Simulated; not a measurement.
# Ti2O2: single-point calculation

- system: Ti2O2
- method: RKS PBE0-D4/def2-TZVP

The geometry comes from this level: PBE-D4/def2-SVP.

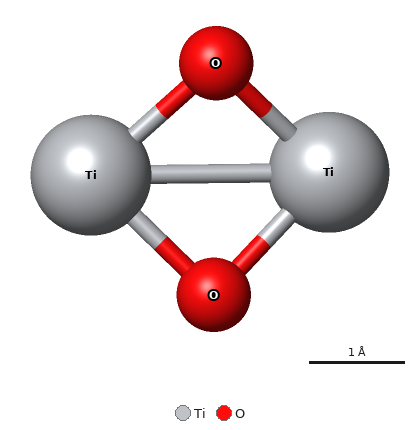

**Figure 1.** The structure as given in the input (ball-and-stick view, seen at a tilt). Sticks mark near contacts.

## Input file
```yaml
crystal:
  periodic: [false, false, false]
  atoms:
    - {symbol: Ti, position_ang: [0.084129, 1.239383, 0.303900]}
    - {symbol: Ti, position_ang: [-0.157817, -1.099461, -0.633863]}
    - {symbol: O, position_ang: [-1.165554, -0.055048, 0.439818]}
    - {symbol: O, position_ang: [1.239241, -0.084873, -0.109856]}
basis:
  gaussian: {orbitals: def2-TZVP, initial_orbitals: start.molden}
hamiltonian: {xc: pbe0, dispersion: d4}
scf: {omitted_lower_state_checks: [starts]}
output: {orbitals: {seedname: orbitals}}
```

Run as:
```bash
dft run in.yaml --threads 4 --pin off --events-out ev --progress --plain --max-ram 3916MiB
```

## What the program printed
```
Functional definition: PBE0
  name "PBE0"
  cite "Adamo & Barone, J. Chem. Phys. 110, 6158 (1999) doi:10.1063/1.478522"
  cite "Perdew, Burke & Ernzerhof, Phys. Rev. Lett. 77, 3865 (1996) doi:10.1103/PhysRevLett.77.3865"
  parent pbe
  parameter a = 0.25
  parameter kappa = 0.804
  parameter beta = 0.06672455060314922
  exchange = (1 - a)*pbe_x(kappa = kappa, mu = beta*pi^2/3) + a*exact_x
  correlation = pbe_c(beta = beta)
these checks for a lower state are left out or cut short: starts
1234 factors; their error is unknown
mean field evaluation 1: about -50307.6123 eV, gradient 1.4e2 eV
mean field evaluation 2: about -50310.4860 eV, gradient 4.4e0 eV
mean field evaluation 4: about -50310.8945 eV, gradient 1.4e-1 eV
mean field evaluation 8: about -50311.1516 eV, gradient 2.7e-3 eV
mean field -50311.15158050 eV, -1848.9007184599 hartree, gradient 2.3e-5 eV, S^2 0.000000; 0 other end points of the search recorded, 0 dependent functions left out
reference -50311.15161146 eV, -1848.9007195979 hartree; 30, 30 occupied and 122, 122 virtual orbitals, 1234 factors
Total energy: -50311.25482714 eV, -1848.9045127039 hartree
Checks for a lower state left out: starts
```

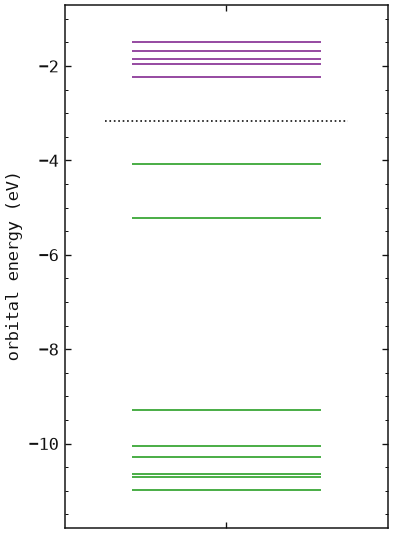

**Figure 2.** Orbital energies near the frontier; the dotted line parts filled from empty levels, and levels within 0.02 eV of each other stand side by side. Highest filled −4.08 eV, lowest empty −2.23 eV, 1.85 eV apart.

## Results in brief

| quantity | value |
| --- | --- |
| outcome | converged |
| total energy | −50311.2548 eV |
| mean-field energy | −50311.1516 eV |
| dispersion energy | −0.1032 eV |
| SCF solution under orbital rotations | stable |
| HOMO | −4.08 eV |
| LUMO | −2.23 eV |
| hardware | 4 threads of Arm Neoverse V1, 95 GiB of memory available, shared host |
| wall time | 3.9 s (CPU time 15 s) |
| peak memory | 0.39 GiB |
